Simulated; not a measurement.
# V_O (site 1) in K2MoO4 (C2/m): charge-transition levels and formation energies

Aim: at which Fermi levels does V_O (site 1) in K2MoO4 (C2/m) change its charge? The model is a cell of 56 host atoms with 1 O taken out.

Main program and level: unnamed code; place-levels on PBEsol runs: charge-transition levels and formation energies with image-charge correction and potential alignment at the atomic sites.

## 1. The starting structure

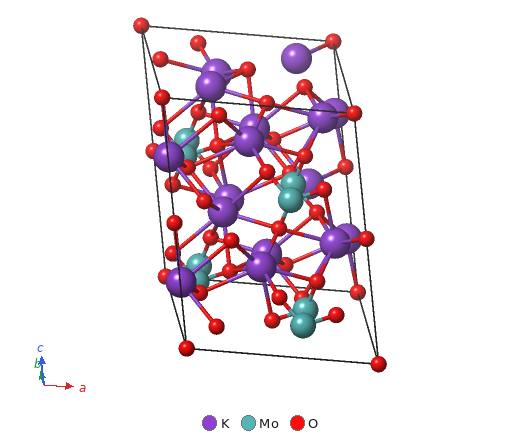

The cell as given, slightly off an axis (potassium purple, molybdenum teal, oxygen red). Bonds to atoms that aren't drawn are left out. Some periodic images of atoms are drawn too.

The cell holds 55 atoms: 16 K, 8 Mo and 31 O. Its edges and angles: a = 9.638 Å, b = 11.282 Å, c = 13.703 Å, α = 44.1°, β = 91.4°, γ = 81.4°. It derives from K2MoO4 (space group C2/m). Nearest the centre at fractional (0.347, 0.728, 0.414): Mo23 at 1.77 Å, K9 at 2.75 Å, K1 at 2.76 Å, O54 at 2.87 Å, K5 at 2.87 Å, O35 at 2.89 Å, O42 at 2.90 Å, K14 at 2.91 Å.

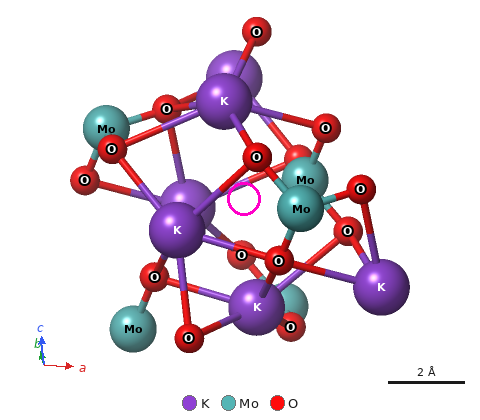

The atoms within 5 Å of the centre. A ring marks the centre wherever it is empty.

The host's dielectric constants go in as inputs: (2.71, 2.75, 2.72) for the electrons alone, principal values (5.40, 6.49, 13.84) with the ions, from a response run on this crystal (DFPT, PBEsol) at that run's own cell.

The cell's shortest repeat is 9.6 Å.

## 2. Charge states

A transition level is the Fermi level at which two charge states cost the same, so each charge needs its own total energy, at its own relaxed structure.

Each atom starts 0.05 Å or so off its site in a random direction. Forces are taken at one point at (¼, ¼, ¼). The cell holds 1 electron more than the neutral one, with a uniform background that keeps it neutral on the whole. The electron count is odd, so at least one spin is unpaired; this run locks the moment at 1 μB.

The sampling was tested on the host first: at the k-points planned (1x1x1 shifted 0.25 0.25 0.25) its energy lies 0.000 eV an atom from the dense-mesh value, under the bound of 0.02 eV set for this test; that bounds the host's error, not the defect's.

One of the inputs; charge, spin and start change from state to state.

Contents of qm1_M1.relax/input.yaml:

```yaml
crystal:
  lattice:
    - [-3.24276049, 6.0559037, 6.76040207]
    - [9.04886798, 0.0, 6.73828767]
    - [12.29162847, 6.0559037, -0.0221144]
  atoms:
    - { symbol: K, position: [0.13761593, 0.62723073, 0.36238407] }
    - { symbol: K, position: [0.13761593, 0.62723073, 0.86238407] }
[... 2 atom lines left out ...]
    - { symbol: K, position: [0.36238407, 0.87276927, 0.13761593] }
    - { symbol: K, position: [0.36238407, 0.87276927, 0.63761593] }
[... 2 atom lines left out ...]
    - { symbol: K, position: [0.20372179, 0.04731594, 0.29627821] }
[... 4 atom lines left out ...]
    - { symbol: K, position: [0.29627821, 0.45268406, 0.70372179] }
[... 3 atom lines left out ...]
    - { symbol: Mo, position: [0.47504714, 0.29941831, 0.52495286] }
[... 1 atom line left out ...]
    - { symbol: Mo, position: [0.97504714, 0.79941831, 0.52495286] }
[... 2 atom lines left out ...]
    - { symbol: Mo, position: [0.52495286, 0.70058169, 0.47504714] }
[... 1 atom line left out ...]
    - { symbol: O, position: [0.41436176, 0.51096924, 0.34694589] }
    - { symbol: O, position: [0.41436176, 0.51096924, 0.84694589] }
[... 5 atom lines left out ...]
    - { symbol: O, position: [0.08563824, 0.98903076, 0.15305411] }
[... 2 atom lines left out ...]
    - { symbol: O, position: [0.58563824, 0.48903076, 0.65305411] }
[... 1 atom line left out ...]
    - { symbol: O, position: [0.15305411, 0.77227689, 0.58563824] }
[... 1 atom line left out ...]
    - { symbol: O, position: [0.65305411, 0.27227689, 0.58563824] }
[... 2 atom lines left out ...]
    - { symbol: O, position: [0.63656592, 0.72467252, 0.36343408] }
[... 1 atom line left out ...]
    - { symbol: O, position: [0.36343408, 0.27532748, 0.13656592] }
    - { symbol: O, position: [0.36343408, 0.27532748, 0.63656592] }
[... 2 atom lines left out ...]
    - { symbol: O, position: [0.47534799, 0.14239928, 0.02465201] }
[... 2 atom lines left out ...]
    - { symbol: O, position: [0.97534799, 0.64239928, 0.52465201] }
[... 2 atom lines left out ...]
    - { symbol: O, position: [0.52465201, 0.85760072, 0.47534799] }
    - { symbol: O, position: [0.52465201, 0.85760072, 0.97534799] }
  host:
    repeats: [1, 1, 1]
    atoms:
      - { symbol: K, position: [0.13761593, 0.62723073, 0.36238407] }
      - { symbol: K, position: [0.13761593, 0.62723073, 0.86238407] }
      # ... 54 more atoms of the perfect host
total_charge: -1
basis:
  ecutwfc: 420
  xc_grid: 2
hamiltonian:
  xc: pbesol
kpoints:
  mp_grid: { grid: [1, 1, 1], shift: [0.25, 0.25, 0.25] }
magnetization:
  spin_polarized: true
  initial_magnetization: 1
  spin_locking: { lock_magnetization: hard }
scf:
  occupations: { method: fixed }
  max_iter: 60
output:
  forces: true
  charged_corrections:
    epsilon: [2.71, 2.75, 2.72]
    static_epsilon: [[6.43, 0.0, -0.24], [0.0, 13.84, 0.0], [-0.24, 0.0, 5.46]]
    defect_position: [0.346946, 0.727723, 0.414362]
relax:
  f_tol: 0.02
  max_steps: 80
  random_displacement: { amplitude: 0.05, seed: 5924 }
checkpoint:
  write: "../qm1_M1.relax.run"
  compress: false
  write_wavefunctions: true
  write_every: 100000
```

Started as:

```
> dft run input.yaml --threads 4 --pin off --max-ram 7536MiB --backend cpu --events-out ev --progress --plain --runs-dir out
```

Defect states can disperse in a cell of this size, so the energy is taken again at a 2×2×2 shifted mesh, on the relaxed structure.

The run of this state that the levels use, under PBEsol:

Contents of qm1_M1.point/input.yaml:

```yaml
crystal:
  checkpoint: "../qm1_M1.relax.run"
  host: checkpoint
total_charge: -1
basis:
  ecutwfc: 420
  xc_grid: 2
hamiltonian:
  xc: pbesol
kpoints:
  mp_grid: { grid: [2, 2, 2], shift: [0.5, 0.5, 0.5] }
magnetization:
  spin_polarized: true
  initial_magnetization: 1
  spin_locking: { lock_magnetization: hard }
scf:
  occupations: { method: fermi_dirac, width: 0.01 }
  max_iter: 60
output:
  forces: true
  eigenvalues: true
  charged_corrections:
    epsilon: [2.71, 2.75, 2.72]
    static_epsilon: [[6.43, 0.0, -0.24], [0.0, 13.84, 0.0], [-0.24, 0.0, 5.46]]
    defect_position: [0.346946, 0.727723, 0.414362]
  eigenstates: { localisation: true }
  populations: true
  efg: {}
checkpoint:
  read: "../qm1_M1.relax.run"
  write: "../qm1_M1.point.run"
  compress: false
  write_wavefunctions: false
  write_every: 100000
```

Relaxations under PBEsol at one point at (¼, ¼, ¼); times on 4 threads of Arm Neoverse V2, shared host:

```tsv
charge	moment (μB)	occupations	outcome	steps	largest displacement against the far atoms (Å)	time
−1	1	fixed	converged	11	0.41	6.2 min
0	0	fixed	converged	6	0.40	65 s
+1	1	fixed	converged	21	1.71	7.4 min
+2	0	fixed	not converged	-	-	37 s
+2	0	fermi-dirac	converged	16	1.59	2.9 min
+2	2	fixed	not converged	1	-	2.1 min
+2	2	fermi-dirac	converged	23	1.82	20 min
```

Single points under PBEsol at a 2×2×2 shifted mesh; times on 4 threads of Arm Neoverse V2, shared host:

```tsv
charge	moment (μB)	occupations	outcome	time
−1	1	fermi-dirac	converged	3 min
0	0	fermi-dirac	converged	68 s
+1	1	fermi-dirac	converged	2.6 min
+2	0	fermi-dirac	converged	64 s
+2	2	fermi-dirac	converged	3.6 min
```

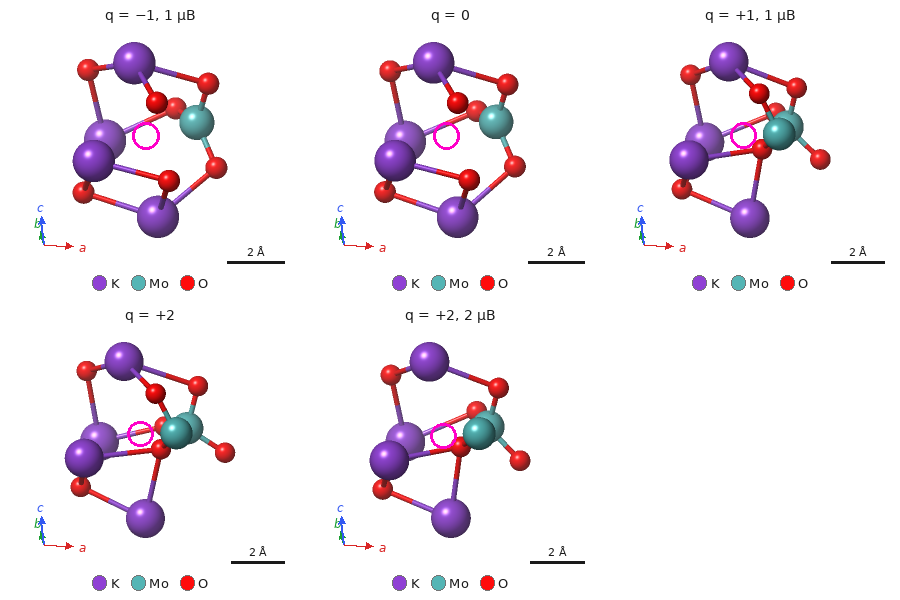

The structures near the centre after relaxation with PBEsol, by charge. A ring marks the centre wherever it is empty.

Distances (Å) from the ideal centre to the nearest atoms after relaxation with PBEsol:

```tsv
charge	moment (μB)	1.	2.	3.	4.	5.	6.
−1	1	Mo 2.02	O 2.73	K 2.75	O 2.75	K 2.85	K 2.86
0	0	Mo 1.99	O 2.70	O 2.72	K 2.80	K 2.88	O 2.89
+1	1	O 1.59	Mo 1.74	O 2.48	K 2.74	O 2.79	K 3.02
+2	0	O 1.69	Mo 1.80	O 1.82	K 2.85	O 2.89	K 3.09
+2	2	O 1.50	Mo 1.75	O 2.50	K 2.70	O 2.83	K 3.02
```

## 3. place-levels, PBEsol

A charged cell interacts with its images and the background, and its potential has another zero than the host's. place-levels removes the first by a point-charge model, screened by the static dielectric constant since the ions have relaxed around the charge, and the second by comparing potentials at atoms far from the defect.

The host is a run of the defect-free crystal in the same cutoffs, grids and k-points, so that basis and sampling errors cancel in part in the differences. Its band edges come from a run of the primitive cell that searches the zone for them. The host is run in a cell of 28 atoms on a matching mesh. Chemical potentials are energies per atom of O (O2 molecule), run with the same functional and cutoff.

Contents of levels.point.yaml:

```yaml
host:
  run: host.point.run
  levels_from: { run: edges.point.run }
states: [qm1_M1.point.run, q0.point.run, qp1_M1.point.run, qp2.point.run, qp2_M2.point.run]
geometry_from:
  qm1_M1.point.run: qm1_M1.relax.run
  q0.point.run: q0.relax.run
  qp1_M1.point.run: qp1_M1.relax.run
  qp2.point.run: qp2.relax_smeared.run
  qp2_M2.point.run: qp2_M2.relax_smeared.run
  host.point.run: host.relax.run
chemical_potentials:
  O:
    energy: -558.282649
    dataset: "<sha256 of the dataset>"
epsilon: [2.71, 2.75, 2.72]
static_epsilon:
  - [6.43, 0.0, -0.24]
  - [0.0, 13.84, 0.0]
  - [-0.24, 0.0, 5.46]
vertical:
  - { from: qm1_M1.point.run, to: qm1_M1.point_neutral.run }
  - { from: qp1_M1.point.run, to: qp1_M1.point_neutral.run }
  - { from: qp2.point.run, to: qp2.point_neutral.run }
  - { from: qp2_M2.point.run, to: qp2_M2.point_neutral.run }
```

Started as:

```
> dft place-levels levels.point.yaml -- --threads 4 --pin off --max-ram 7536MiB
```

Numbers of over 12 decimals in the logs are rounded to 6 here.

The program printed:

```text
[... repeated set-up lines and file paths are left out, and long positions are rounded to six places ...]
(+2/+1) 2.361 eV above the valence edge, 1.966 eV under the conduction edge
(+1/0) 2.454 eV above the valence edge, 1.874 eV under the conduction edge
(0/-1) 4.328 eV above the valence edge (+4.462 eV without the band-filling correction), 0.000 eV under the conduction edge
formation energy of charge +2: +0.070 eV with the Fermi level at the valence edge
formation energy of charge +1: +2.431 eV with the Fermi level at the valence edge
formation energy of charge 0: +4.885 eV with the Fermi level at the valence edge
formation energy of charge -1: +9.212 eV with the Fermi level at the valence edge
vertical -1 to 0: no energy, since no alignment is typed
  the change from vertical[0].from (qm1_M1.point.run) to vertical[0].to (qm1_M1.point_neutral.run): by its potential at epsilon [2.71, 2.75, 2.72] it stands at 0.539 0.727 0.475, with an rms radius of about 3.1 Å (1.9 1.7 1.9 Å across the planes of the cell's [...]
vertical +1 to 0: no energy, since no alignment is typed
  the change from vertical[1].from (qp1_M1.point.run) to vertical[1].to (qp1_M1.point_neutral.run): by its spins about the atoms it stands at 0.530 0.653 0.481, with an rms radius of about 1.8 Å (0.9 1.2 1.1 Å across the planes of the cell's vectors); [...]
vertical +2 to 0: no energy, since no alignment is typed
  the change from vertical[2].from (qp2.point.run) to vertical[2].to (qp2.point_neutral.run): by its potential at epsilon [2.71, 2.75, 2.72] it stands at 0.504 0.476 0.502, with an rms radius of about 3.4 Å (1.9 2.1 1.9 Å across the planes of the cell's [...]
vertical +2 to 0: no energy, since no alignment is typed
  the change from vertical[3].from (qp2_M2.point.run) to vertical[3].to (qp2_M2.point_neutral.run): by its potential at epsilon [2.71, 2.75, 2.72] it stands at 0.508 0.642 0.432, with an rms radius of about 4.2 Å (2.1 2.5 2.7 Å across the planes of the cell's [...]
  edges by pbesol of host.levels_from (edges.point.run), its mesh sampled to repeats of 29.99 Å (the valence edge +0.050 eV and the conduction edge -0.052 eV from those of the host's own run), gap 4.328 eV; the host is sampled to repeats of 19.28 Å
  the defect's cells are sampled to repeats of 19.28 Å, like sampling
  charge +2: -80869.9729 eV with its correction of +0.878 eV, at epsilon [[6.43, 0, -0.24], [0, 13.84, 0], [-0.24, 0, 5.46]], aligned at sites: -0.0618 eV, mean over 30 atomic sites at or beyond 4.82 Å from the defect at [0.3469, 0.7277, 0.4144], with [...]
  charge +1: -80864.0578 eV with its correction of +0.161 eV, at epsilon [[6.43, 0, -0.24], [0, 13.84, 0], [-0.24, 0, 5.46]], aligned at sites: -0.0890 eV, mean over 30 atomic sites at or beyond 4.82 Å from the defect at [0.3469, 0.7277, 0.4144], with [...]
  charge 0: +0.000 eV for its dipole among its images, +0.008 omitted
  charge -1: -80850.0345 eV with its correction of +0.295 eV, at epsilon [[6.43, 0, -0.24], [0, 13.84, 0], [-0.24, 0, 5.46]], aligned at sites: -0.0448 eV, mean over 31 atomic sites at or beyond 4.82 Å from the defect at [0.3469, 0.7277, 0.4144], with [...]
  states[0] (qm1_M1.point.run): levels filled in part (TS 0.005 eV): its energy is of no whole electron's
  charge +2: states[4] (qp2_M2.point.run) stands 2.842 eV higher, with a moment of 2.00 μB against 0.00
  states[4] (qp2_M2.point.run): levels filled in part (TS 0.007 eV): its energy is of no whole electron's
  of states[3] (qp2.point.run): it parts from the run at its places by a charge that spreads by about 2.1 Å along one vector (1.3 Å or more is wide), by its potential at epsilon [2.71, 2.75, 2.72], taken for that of held ions (one typed too small widens it), [...]
  of states[2] (qp1_M1.point.run): its alignment with the host at atomic sites is doubtful: a part of the defect, O at [0.4144, 0.5110, 0.3469], stands 3.17 Å off the defect's place or the host's site by it, at or past 2.87 Å (0.6 of the 4.82 Å from which on [...]
  of states[1] (q0.point.run): its displacements don't fall off away from the defect: farther atoms stand 0.075 Å off the host's places. [...]
  of states[0] (qm1_M1.point.run): it parts from the run at its places by a charge that spreads by about 1.7 Å along one vector (1.3 Å or more is wide), by its potential at epsilon [2.71, 2.75, 2.72], taken for that of held ions (one typed too small widens [...]
  of states[4] (qp2_M2.point.run): it parts from the run at its places by a charge that spreads by about 2.5 Å along one vector (1.3 Å or more is wide), by its potential at epsilon [2.71, 2.75, 2.72], taken for that of held ions (one typed too small widens [...]
  vertical[0].from (qm1_M1.point.run): levels filled in part (TS 0.005 eV): its energy is of no whole electron's
  of vertical[0].from (qm1_M1.point.run): its displacements don't fall off away from the defect: farther atoms stand 0.065 Å off the host's places. [...]
  of vertical[0].to (qm1_M1.point_neutral.run): its displacements don't fall off away from the defect: farther atoms stand 0.065 Å off the host's places. [...]
  of vertical[1].from (qp1_M1.point.run): its displacements don't fall off away from the defect: farther atoms stand 0.09 Å off the host's places. [...]
  of vertical[1].to (qp1_M1.point_neutral.run): its displacements don't fall off away from the defect: farther atoms stand 0.09 Å off the host's places. [...]
  of vertical[2].from (qp2.point.run): its displacements don't fall off away from the defect: farther atoms stand 0.078 Å off the host's places. [...]
  vertical[2].to (qp2.point_neutral.run): levels filled in part (TS 0.026 eV): its energy is of no whole electron's
  of vertical[2].to (qp2.point_neutral.run): its displacements don't fall off away from the defect: farther atoms stand 0.078 Å off the host's places. [...]
  vertical[3].from (qp2_M2.point.run): levels filled in part (TS 0.007 eV): its energy is of no whole electron's
  of vertical[3].from (qp2_M2.point.run): its displacements don't fall off away from the defect: farther atoms stand 0.143 Å off the host's places. [...]
  of vertical[3].to (qp2_M2.point_neutral.run): its displacements don't fall off away from the defect: farther atoms stand 0.143 Å off the host's places. [...]
```

Wall time 0.52 s (4 threads of Arm Neoverse V2, shared host).

Under PBEsol the gap is 4.33 eV, (+2/+1) 2.36, (+1/0) 2.45, (0/−1) 4.33 (with band filling) eV.

Levels between the charges placed, in eV above the valence top:

```tsv
	gap (eV)	(+2/+1)	(+1/0)	(0/−1)
PBEsol	4.33	2.36	2.45	4.33
```

Corrections by state:

```tsv
charge	moment (μB)	image terms and alignment (eV)	band filling (eV)	ε used	over the lowest of its charge, as the program ranks them, band filling apart (eV)
+2	0.0	0.878	-	principal values (5.40, 6.49, 13.84)	0.000
+1	1.0	0.161	-	principal values (5.40, 6.49, 13.84)	0.000
0	0.0	0.000	-	-	0.000
−1	1.0	0.295	-0.134	principal values (5.40, 6.49, 13.84)	0.000
+2	2.0	0.492	-	principal values (5.40, 6.49, 13.84)	2.842
```

The charged structures listed were also run neutral, and place-levels reads from each pair, by the potential or the spins, how wide the charge is by which they differ; that can be the carrier of either run.

```tsv
charge	rms radius (Å)	spread where it is widest against the cell (Å)	wide from (Å)	reading
+2	3.4	2.15	1.32	wide
+1	1.8	1.17	1.32	narrow
−1	3.1	1.72	1.32	wide
```

The neutral runs of these pairs need not share the spin of the lowest neutral state, and very wide values only mean spread over the cell.

From the program's caveats on the states, each cut to its opening words:

- charge +2: it parts from the run at its places by a charge that spreads by about 2.1 Å along one vector (1.3 Å or more is wide), by its potential at epsilon [2.71, 2.75, [...]
- charge +2, +1 (1 μB), +2 (2 μB): its alignment with the host at atomic sites is doubtful: a part of the defect, O at [0.4144, 0.5110, 0.3469], stands 3.17 Å off the defect's place or the [...]
- charge +2: its alignment with the host at atomic sites is doubtful: the mean over the far sites moves by +0.0949 eV from their farther parts to their nearer, more than [...]
- charge +2: its displacements don't fall off away from the defect: farther atoms stand 0.078 Å off the host's places
- charge +1 (1 μB): its displacements don't fall off away from the defect: farther atoms stand 0.09 Å off the host's places
- charge 0: its displacements don't fall off away from the defect: farther atoms stand 0.075 Å off the host's places
- charge −1 (1 μB): it parts from the run at its places by a charge that spreads by about 1.7 Å along one vector (1.3 Å or more is wide), by its potential at epsilon [2.71, 2.75, [...]
- charge −1 (1 μB): a band-filling correction moves a carrier to the host's band edge, which changes its energy by -0.134 eV
- charge −1 (1 μB): its displacements don't fall off away from the defect: farther atoms stand 0.065 Å off the host's places
- charge +2 (2 μB): it parts from the run at its places by a charge that spreads by about 2.5 Å along one vector (1.3 Å or more is wide), by its potential at epsilon [2.71, 2.75, [...]
- charge +2 (2 μB): its alignment with the host at atomic sites is doubtful: the mean over the far sites moves by +0.1114 eV from their farther parts to their nearer, more than [...]
- charge +2 (2 μB): its displacements don't fall off away from the defect: farther atoms stand 0.143 Å off the host's places
- charge +2 (2 μB): its moments are held at its close (magnetization.spin_locking), by a field of 1.479 eV a Bohr magneton, and its energy and levels are of the state that this [...]

Chemical potentials of the elements' reference phases, run alike. Formation energies (elemental references), with the Fermi level at the valence top and at the conduction bottom (gap 4.33 eV):

```tsv
charge	at valence top (eV)	at conduction bottom (eV)	correction included (eV)
+2	0.07	8.73	0.88
+1	2.43	6.76	0.16
0	4.88	4.88	0.00
−1	9.21	4.88	0.16
```

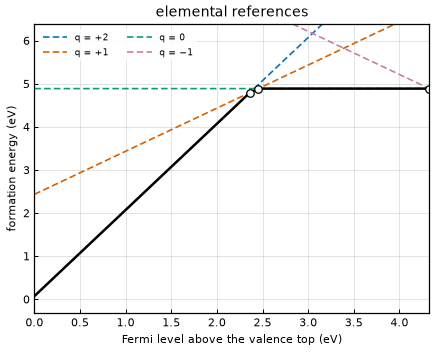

Formation energy against Fermi level; the thick line follows the lowest charge state and circles mark the transition levels.

(Part 1 of 2 ends here.)

[Logs are printed without paths, hosts, clocks, repeated set-up lines and the standing remarks that a program may print on its own settings, such as how far it seeks lower states.]

[Hosts, paths, dates, database ids (printed as entryN), source tags and the programs' standing remarks are cut or masked in the printed files.]

[Where a table of states has a column of steps, it counts the stored structures, which are thinned; the runs took as many ionic steps or more.]

[A defect's name tells the site on which it was built; relaxed atoms can leave that site.]

[For some hosts the program warned that the k-mesh of the response run may be too coarse for force constants and the static dielectric constant; such warnings are not shown here.]
